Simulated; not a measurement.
**Geometry relaxation of C2H3BS**

- system: C2H3BS
- method: RKS PBE-D4/def2-SVP

Figures and captions count atoms from 1; the log counts them from 0 in places.

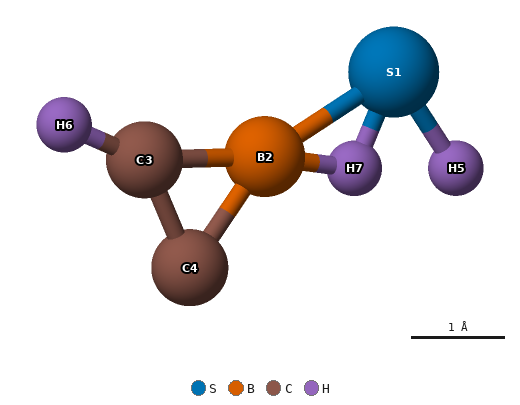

*The starting structure (ball-and-stick view, seen at a tilt; atoms are numbered from 1 in the order of the input).*

Bond lengths as drawn: B–C 1.47 Å, B–H 1.15 Å, B–S 1.78 Å, C–C 1.34 Å, C–H 1.08 Å and H–S 1.13 to 1.34 Å.

## Key numbers

| quantity | value |
| --- | --- |
| outcome | converged |
| total energy | −13617.7509 eV |
| mean-field energy | −13617.6095 eV |
| dispersion energy | −0.1414 eV |
| SCF solution under orbital rotations | stable |
| largest force (length of the vector) at the end | 0.019 eV/Å |
| dipole moment | 2.31 D |
| hardware | 2 threads of Arm Neoverse V2, 23 GiB of memory available, shared host |
| wall time | 18 s (CPU time 32 s) |
| peak memory | 0.13 GiB |

## The input
```yaml
crystal:
  periodic: [false, false, false]
  atoms:
    - {symbol: S, position_ang: [-1.973912, 0.967481, 0.008511]}
    - {symbol: B, position_ang: [-0.351787, 0.249666, 0.094102]}
    - {symbol: C, position_ang: [0.964593, 0.147192, 0.744493]}
    - {symbol: C, position_ang: [0.749552, -0.632455, -0.325134]}
    - {symbol: H, position_ang: [-2.403972, 0.283784, -1.065260]}
    - {symbol: H, position_ang: [1.746949, 0.358055, 1.459872]}
    - {symbol: H, position_ang: [-1.344499, 0.170723, -0.481042]}
basis:
  gaussian: {orbitals: def2-SVP}
hamiltonian: {xc: pbe, dispersion: d4}
relax: {f_tol: 0.03, max_steps: 250}
```

Launched with:
```bash
dft run in.yaml --threads 2 --pin off --events-out ev --progress --plain --max-ram 4352MiB
```

## Output
```
Functional definition: PBE
  name "PBE"
  cite "Perdew, Burke & Ernzerhof, Phys. Rev. Lett. 77, 3865 (1996) doi:10.1103/PhysRevLett.77.3865"
  parent pbe
  parameter kappa = 0.804
  parameter beta = 0.06672455060314922
  exchange = pbe_x(kappa = kappa, mu = beta*pi^2/3)
  correlation = pbe_c(beta = beta)
849 factors; their error is unknown
mean field evaluation 1: about -13598.3309 eV, gradient 6.4e1 eV
mean field evaluation 2: about -13426.9145 eV, gradient 2.1e2 eV
mean field evaluation 4: about -13609.4130 eV, gradient 2.8e1 eV
mean field evaluation 8: about -13611.9822 eV, gradient 1.4e-1 eV
mean field evaluation 16: about -13611.9403 eV, gradient 3.7e-4 eV
mean field -13611.94034217 eV, -500.2295810701 hartree, gradient 3.6e-5 eV, S^2 0.000000; 0 other end points of the search recorded, 0 dependent functions left out
the calculation of the forces begins
reference -13611.94036987 eV, -500.2295820882 hartree; 18, 18 occupied and 57, 57 virtual orbitals, 849 factors
relax step   1: F+E_penalty+E_count = -13612.08164306 eV  Δ(F+E_penalty+E_count) = +0.000e0 eV  max|allowed force component| = 1.072e1 eV/Å  Δτ_max = 0.0000 Å  (28 SCF iters, accepted)
these checks for a lower state are left out or cut short: starts, cluster_reference, orbital_swaps, neighbouring_geometries, increment
849 factors; their error is unknown
mean field -13613.93522577 eV, -500.3028916904 hartree, gradient 7.1e-6 eV, S^2 0.000000; 0 other end points of the search recorded, 0 dependent functions left out
[... from here on the field's lines of each further geometry are left out, up to the last ...]
relax step   2: F+E_penalty+E_count = -13614.07451466 eV  Δ(F+E_penalty+E_count) = -1.993e0 eV  max|allowed force component| = 5.696e0 eV/Å  Δτ_max = 0.1964 Å  (32 SCF iters, accepted)
relax step   3: F+E_penalty+E_count = -13615.22330197 eV  Δ(F+E_penalty+E_count) = -1.149e0 eV  max|allowed force component| = 2.275e0 eV/Å  Δτ_max = 0.1963 Å  (37 SCF iters, accepted)
relax step   4: F+E_penalty+E_count = -13615.79486107 eV  Δ(F+E_penalty+E_count) = -5.716e-1 eV  max|allowed force component| = 2.231e0 eV/Å  Δτ_max = 0.1999 Å  (36 SCF iters, accepted)
relax step   5: F+E_penalty+E_count = -13616.40329906 eV  Δ(F+E_penalty+E_count) = -6.084e-1 eV  max|allowed force component| = 1.938e0 eV/Å  Δτ_max = 0.1988 Å  (36 SCF iters, accepted)
relax step   6: F+E_penalty+E_count = -13617.00526179 eV  Δ(F+E_penalty+E_count) = -6.020e-1 eV  max|allowed force component| = 1.247e0 eV/Å  Δτ_max = 0.1946 Å  (37 SCF iters, accepted)
relax step   7: F+E_penalty+E_count = -13617.40546342 eV  Δ(F+E_penalty+E_count) = -4.002e-1 eV  max|allowed force component| = 1.188e0 eV/Å  Δτ_max = 0.2000 Å  (36 SCF iters, accepted)
relax step   8: F+E_penalty+E_count = -13617.65570704 eV  Δ(F+E_penalty+E_count) = -2.502e-1 eV  max|allowed force component| = 3.887e-1 eV/Å  Δτ_max = 0.2000 Å  (36 SCF iters, accepted)
relax step   9: F+E_penalty+E_count = -13617.71710111 eV  Δ(F+E_penalty+E_count) = -6.139e-2 eV  max|allowed force component| = 4.960e-1 eV/Å  Δτ_max = 0.1907 Å  (37 SCF iters, accepted)
relax step  10: F+E_penalty+E_count = -13617.72292211 eV  Δ(F+E_penalty+E_count) = -5.821e-3 eV  max|allowed force component| = 6.709e-1 eV/Å  Δτ_max = 0.0658 Å  (28 SCF iters, accepted)
relax step  11: F+E_penalty+E_count = -13617.74307242 eV  Δ(F+E_penalty+E_count) = -2.015e-2 eV  max|allowed force component| = 2.364e-1 eV/Å  Δτ_max = 0.0397 Å  (30 SCF iters, accepted)
relax step  12: F+E_penalty+E_count = -13617.74380968 eV  Δ(F+E_penalty+E_count) = -7.373e-4 eV  max|allowed force component| = 2.558e-1 eV/Å  Δτ_max = 0.0599 Å  (30 SCF iters, accepted)
relax step  13: F+E_penalty+E_count = -13617.74732199 eV  Δ(F+E_penalty+E_count) = -3.512e-3 eV  max|allowed force component| = 1.558e-1 eV/Å  Δτ_max = 0.0839 Å  (29 SCF iters, accepted)
the calculation of the forces begins
reference -13617.60947716 eV, -500.4379179386 hartree; 18, 18 occupied and 57, 57 virtual orbitals, 849 factors
relax step  14: F+E_penalty+E_count = -13617.75083552 eV  Δ(F+E_penalty+E_count) = -3.514e-3 eV  max|allowed force component| = 1.662e-2 eV/Å  Δτ_max = 0.0362 Å  (31 SCF iters, accepted)
849 factors; their error is unknown
mean field evaluation 128: about -13617.6502 eV, gradient 4.8e-2 eV
```

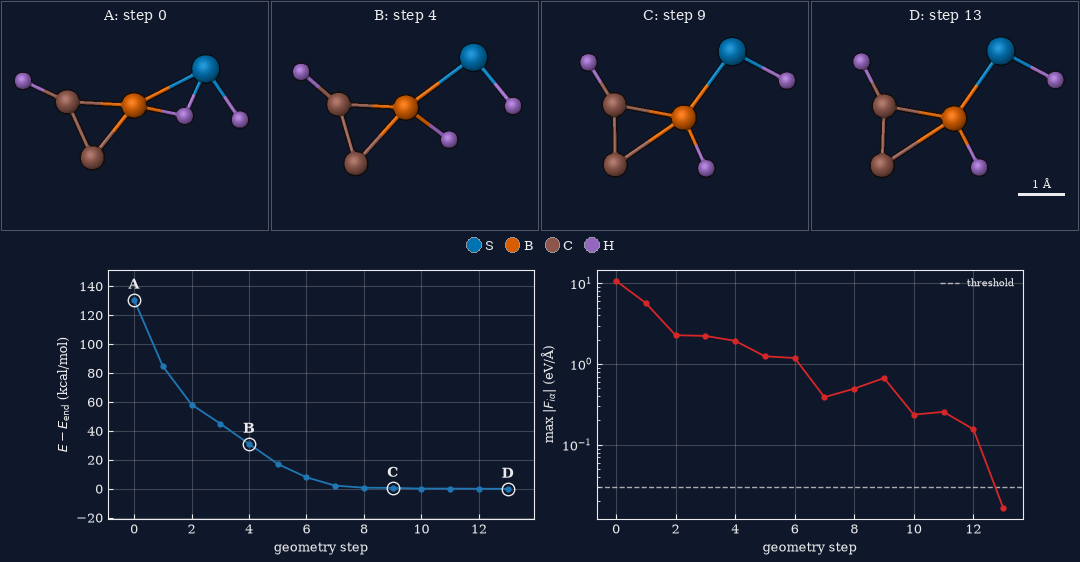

*Frames of the relaxation (ball-and-stick view, seen at a tilt) above the curves, on which the letters mark them (the first geometry is step 0 here and step 1 in the log).*

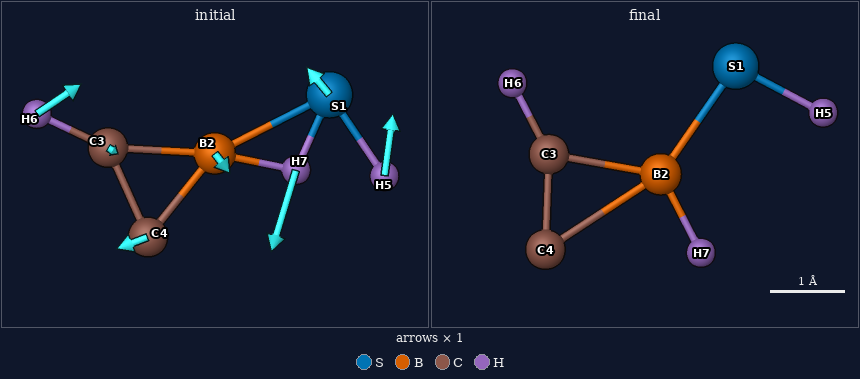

*Before (left) and after (right) the relaxation, at one scale (ball-and-stick view, seen at a tilt). The teal arrows give the displacements, at true length.*

After 13 geometry steps the energy has fallen by 130.7 kcal/mol. Largest force component: 11 eV/Å at the start, 0.017 eV/Å at the end. The atom that moves furthest after the best rigid fit is H7 (1.19 Å). Largest moves by element: H 1.19 Å, S 0.51 Å, C 0.48 Å, B 0.36 Å. Distances before and after: S1–H7 1.127 → 2.600 Å, B2–C4 1.472 → 1.895 Å, B2–C3 1.472 → 1.565 Å, B2–H7 1.150 → 1.208 Å. Bonds break: S1–H7 (1.13 → 2.60 Å). Among the angles that change: S1–B2–H7 38.3° → 117.8°, C3–B2–H7 171.2° → 127.3°, S1–B2–C3 150.0° → 114.9°. (Atoms are counted from 1 in the order of the input.)

```
mean field -13617.60944910 eV, -500.4379169072 hartree, gradient 1.7e-5 eV, S^2 0.000000; 1 other end points of the search recorded, 0 dependent functions left out
the calculation of the forces begins
reference -13617.60947716 eV, -500.4379179386 hartree; 18, 18 occupied and 57, 57 virtual orbitals, 849 factors
Total energy: -13617.75086358 eV, -500.4431137935 hartree
Atom 0 at    -1.710631     1.298682     0.330080 Å, force     0.004189    -0.006131    -0.002347 eV/Å
Atom 1 at    -0.504287     0.050568    -0.167343 Å, force    -0.011760     0.003092    -0.001960 eV/Å
Atom 2 at     0.850496     0.095740     0.614602 Å, force     0.016624    -0.000593     0.009195 eV/Å
Atom 3 at     1.128367    -0.910980    -0.167358 Å, force    -0.001342     0.007884     0.006841 eV/Å
Atom 4 at    -2.694969     0.938069    -0.539727 Å, force    -0.010579     0.006411    -0.000770 eV/Å
Atom 5 at     1.133883     0.788796     1.412859 Å, force    -0.001186    -0.007614    -0.009220 eV/Å
Atom 6 at    -0.815935    -0.716429    -1.047571 Å, force     0.004054    -0.003048    -0.001738 eV/Å
Dipole moment:    -0.307058     0.338823     0.146966 e Å
```

## Trajectory as extended XYZ (Å, eV, eV/Å), 14 frames, from step=1 to step=14
```
7
Properties=species:S:1:pos:R:3:forces:R:3 step=1 energy=-13612.08164
S    -1.9739    0.9675    0.0085   -7.6843  10.4670   6.8832
B    -0.3518    0.2497    0.0941    2.9489   1.9365   3.5743
C     0.9646    0.1472    0.7445   -0.7234   0.1059  -0.2182
C     0.7496   -0.6325   -0.3251    1.0829  -1.9572  -1.6760
H    -2.4040    0.2838   -1.0653   -2.2959  -0.2504  -1.8388
H     1.7469    0.3581    1.4599    0.2199   0.4184   0.5933
H    -1.3445    0.1707   -0.4810    6.4520 -10.7202  -7.3178
7
Properties=species:S:1:pos:R:3:forces:R:3 step=2 energy=-13614.07452
S    -1.9827    0.9818    0.0245   -3.4596   4.8377   3.1765
B    -0.3108    0.2390    0.1118    0.6681   1.6299   1.9342
C     0.9933    0.1438    0.7549   -0.0268  -0.2813  -0.2657
C     0.8099   -0.6648   -0.3199    0.8328  -0.9846  -0.6557
H    -2.5783    0.3703   -1.0915   -0.7213   0.2251  -0.2876
H     1.7562    0.3955    1.4966   -0.0828   0.2691   0.2406
H    -1.3007    0.0789   -0.5408    2.7896  -5.6958  -4.1424
7
Properties=species:S:1:pos:R:3:forces:R:3 step=3 energy=-13615.22330
S    -1.9809    0.9952    0.0477   -1.0648   1.9366   1.3992
B    -0.2794    0.2296    0.1169   -1.6623   0.7482  -0.3088
C     1.0178    0.1398    0.7565    0.4624  -0.4983  -0.1948
C     0.8877   -0.7034   -0.3144    0.4937  -0.1020   0.1878
H    -2.7112    0.5122   -1.0647    0.1717   0.1130   0.1408
H     1.7320    0.4575    1.5358   -0.2416   0.0773  -0.0842
H    -1.2790   -0.0865   -0.6423    1.8408  -2.2748  -1.1399
7
Properties=species:S:1:pos:R:3:forces:R:3 step=4 energy=-13615.79486
S    -1.9872    1.0825    0.1421   -0.5960   0.8238   0.1423
B    -0.3404    0.2383    0.0881   -2.1718   0.6640  -0.0976
C     0.9593    0.0997    0.7487    0.2789  -0.3443  -0.7174
C     0.8763   -0.6822   -0.3655    0.9455  -0.3077   0.4000
H    -2.5140    0.5180   -1.0321   -0.4292   0.7954   0.5599
H     1.6606    0.5044    1.4979   -0.2581  -0.0749  -0.0550
H    -1.2675   -0.2161   -0.6436    2.2307  -1.5563  -0.2322
7
Properties=species:S:1:pos:R:3:forces:R:3 step=5 energy=-13616.40330
S    -1.9865    1.1367    0.2009   -0.0532   0.7492   0.2059
B    -0.4128    0.1706    0.0867   -1.8663   0.2078  -0.3411
C     0.9335    0.0815    0.7232    0.3919  -0.4408  -0.9640
C     0.9498   -0.6688   -0.4080    0.4028   0.2321   1.0365
H    -2.4309    0.6603   -1.0152   -0.4414   0.5429   0.4631
H     1.5808    0.5772    1.4750   -0.3716  -0.1586  -0.1974
H    -1.2471   -0.4132   -0.6270    1.9378  -1.1325  -0.2030
7
Properties=species:S:1:pos:R:3:forces:R:3 step=6 energy=-13617.00526
S    -1.9792    1.2186    0.2333    0.6646   0.4032   0.5140
B    -0.4828    0.1344    0.0700   -1.2470   0.3727  -0.0399
C     0.9150    0.0803    0.6952    0.0935  -0.3199  -0.8308
C     0.9947   -0.6807   -0.4059    0.2214   0.2442   0.9814
H    -2.4399    0.7498   -0.9495   -0.4928   0.1422   0.0270
H     1.5181    0.6100    1.4668   -0.4869  -0.1733  -0.3532
H    -1.1391   -0.5680   -0.6743    1.2470  -0.6691  -0.2984
7
Properties=species:S:1:pos:R:3:forces:R:3 step=7 energy=-13617.40546
S    -1.8787    1.3145    0.2491    0.4377  -0.2473   0.1453
B    -0.5067    0.1051    0.0420   -1.1880   0.7001  -0.3663
C     0.8769    0.0699    0.6680    0.4527   0.0877   0.0429
C     1.0207   -0.7596   -0.3517    0.2248  -0.1009   0.3822
H    -2.5241    0.7333   -0.8018   -0.3234   0.3406   0.2196
H     1.3991    0.6609    1.4477   -0.3190  -0.2317  -0.2980
H    -1.0004   -0.5797   -0.8179    0.7153  -0.5485  -0.1257
7
Properties=species:S:1:pos:R:3:forces:R:3 step=8 energy=-13617.65571
S    -1.8558    1.3081    0.2824    0.2698  -0.0525   0.1918
B    -0.5239    0.1180   -0.0198   -0.0565   0.1124  -0.3874
C     0.8781    0.0796    0.6462   -0.3887   0.1440  -0.1224
C     1.0447   -0.8707   -0.2496    0.0825  -0.0013   0.1460
H    -2.6557    0.8180   -0.7046   -0.0937   0.0866   0.0870
H     1.3442    0.7049    1.4199   -0.1009  -0.1181  -0.0598
H    -0.8447   -0.6134   -0.9389    0.2875  -0.1712   0.1449
7
Properties=species:S:1:pos:R:3:forces:R:3 step=9 energy=-13617.71710
S    -1.7574    1.3298    0.3048    0.1559  -0.1295  -0.1054
B    -0.4933    0.1222   -0.1677   -0.4960   0.1844   0.3328
C     0.8252    0.1053    0.5966    0.4822  -0.1147   0.1136
C     1.0922   -0.9142   -0.1868   -0.0219   0.0404   0.0177
H    -2.7274    0.8985   -0.5473   -0.0323   0.0256  -0.0366
H     1.1879    0.7162    1.4212    0.0757   0.1756   0.1226
H    -0.7404   -0.7135   -0.9852   -0.1636  -0.1818  -0.4447
7
Properties=species:S:1:pos:R:3:forces:R:3 step=10 energy=-13617.72292
S    -1.7369    1.2916    0.3182   -0.0330   0.0138   0.0110
B    -0.5027    0.0636   -0.1539   -0.0972   0.2447   0.0250
C     0.8511    0.1216    0.6171   -0.0984  -0.6709  -0.4918
C     1.0462   -0.9156   -0.1705    0.3324   0.2806   0.3531
H    -2.7273    0.9336   -0.5483    0.0497  -0.0390  -0.0149
H     1.2022    0.7681    1.4236   -0.0396   0.0914   0.0261
H    -0.7456   -0.7185   -1.0506   -0.1138   0.0793   0.0915
7
Properties=species:S:1:pos:R:3:forces:R:3 step=11 energy=-13617.74307
S    -1.7515    1.3082    0.3210    0.0701  -0.0182   0.0103
B    -0.5140    0.0843   -0.1474    0.0278  -0.0526  -0.0114
C     0.8427    0.1015    0.6126   -0.0576   0.1871   0.1503
C     1.0850   -0.9092   -0.1760    0.1507  -0.2364  -0.1495
H    -2.7098    0.9201   -0.5622   -0.0661  -0.0017  -0.0395
H     1.1988    0.7552    1.4143   -0.0418   0.0238  -0.0045
H    -0.7643   -0.7156   -1.0268   -0.0832   0.0980   0.0444
7
Properties=species:S:1:pos:R:3:forces:R:3 step=12 energy=-13617.74381
S    -1.7306    1.3223    0.2990    0.0082  -0.0301   0.0427
B    -0.5087    0.0700   -0.1463   -0.1959  -0.0268  -0.1351
C     0.8360    0.0890    0.6190    0.2558  -0.1818  -0.1349
C     1.1425   -0.8985   -0.1888   -0.1478   0.1715   0.1554
H    -2.7241    0.9279   -0.5485    0.0607  -0.0019  -0.0053
H     1.1693    0.7532    1.4191    0.0019   0.0703   0.0796
H    -0.7975   -0.7195   -1.0180    0.0172  -0.0012  -0.0024
7
Properties=species:S:1:pos:R:3:forces:R:3 step=13 energy=-13617.74732
S    -1.7002    1.3032    0.3365    0.0511  -0.0543  -0.0172
B    -0.5027    0.0466   -0.1693    0.0671  -0.0026   0.0340
C     0.8589    0.0888    0.6136   -0.1558   0.0092  -0.0802
C     1.1390   -0.9138   -0.1687   -0.0199  -0.0147  -0.0193
H    -2.6788    0.9338   -0.5342   -0.0519   0.0305  -0.0022
H     1.0998    0.7978    1.4045    0.1178   0.0772   0.1341
H    -0.8291   -0.7120   -1.0470   -0.0084  -0.0453  -0.0492
7
Properties=species:S:1:pos:R:3:forces:R:3 step=14 energy=-13617.75084
S    -1.7106    1.2987    0.3301    0.0042  -0.0061  -0.0023
B    -0.5043    0.0506   -0.1673   -0.0118   0.0031  -0.0020
C     0.8505    0.0957    0.6146    0.0166  -0.0006   0.0092
C     1.1284   -0.9110   -0.1674   -0.0013   0.0079   0.0068
H    -2.6950    0.9381   -0.5397   -0.0106   0.0064  -0.0008
H     1.1339    0.7888    1.4129   -0.0012  -0.0076  -0.0092
H    -0.8159   -0.7164   -1.0476    0.0041  -0.0030  -0.0017
```
